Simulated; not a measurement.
# Vibrational spectrum of crystalline KI

KI, cubic, space group Fm3̄m (No. 225); a = 6.784 Å. The phonons were computed with LDA in Quantum ESPRESSO and phonopy by finite displacements in a 2 × 2 × 2 supercell, at the computed lattice constants. Acoustic and optical branches have colours of their own.

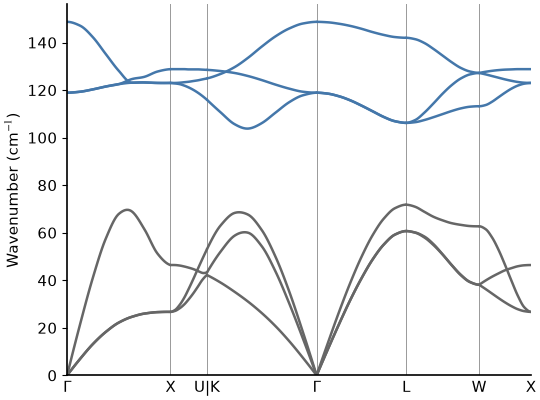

The primitive cell holds two atoms, which makes six branches: three acoustic ones and three optical ones. Between 71.8 and 104 cm⁻¹ there are no modes; this gap parts the acoustic from the optical branches on these lines. The slopes of the acoustic branches next to Γ give speeds of sound towards X of 1.1 km/s for the two transverse waves and 3.5 km/s for the longitudinal one. Close to Γ the long-range electric field of the longitudinal optical vibrations matters: towards X the highest mode starts at 149 cm⁻¹, while without that field no zone-centre mode would lie above 119 cm⁻¹.

```
point               frequencies (cm⁻¹)
    Γ          0.0 (3×), 119 (2×), 149
    X   26.7 (2×), 46.4, 123 (2×), 129
 U, K  42.2, 43.3, 53.1, 116, 125, 128
    L   60.7 (2×), 71.8, 106 (2×), 142
    W   38.1 (2×), 62.7, 113, 127 (2×)
```

Wall times in the study that this comes from, which may hold more runs than are used here (LDA, KI, cutoff 40 Ry), on shared hosts:

| program | run | atoms | k-mesh | supercell | hardware | runs | wall time |
| --- | --- | --- | --- | --- | --- | --- | --- |
| Quantum ESPRESSO's pw.x | SCF | 2 | 4×4×4 | – | 8 MPI ranks of Arm Neoverse N1 | 1 | 3.9 s |
| Quantum ESPRESSO's pw.x | cell relaxation | 2 | 6×6×6 | – | 8 MPI ranks of Arm Neoverse N1 | 1 | 44 s |
| Quantum ESPRESSO's pw.x | SCF | 2 | 8×8×8 | – | 8 MPI ranks of Arm Neoverse N1 | 1 | 19 s |
| Quantum ESPRESSO's ph.x | phonons by linear response | 2 | 8×8×8 | – | 8 MPI ranks of Arm Neoverse N1 | 1 | 2.6 min |
| Quantum ESPRESSO's pw.x | SCF | 16 in the unit cell | 2×2×2 | 2×2×2 | 4 MPI ranks of Arm Neoverse N1 | 2 | 7.2 to 8.1 min each |

Each time is that of one step. Some steps read the files of earlier runs, which need not all be listed here.

[This study's Quantum ESPRESSO runs used version 7.5.]
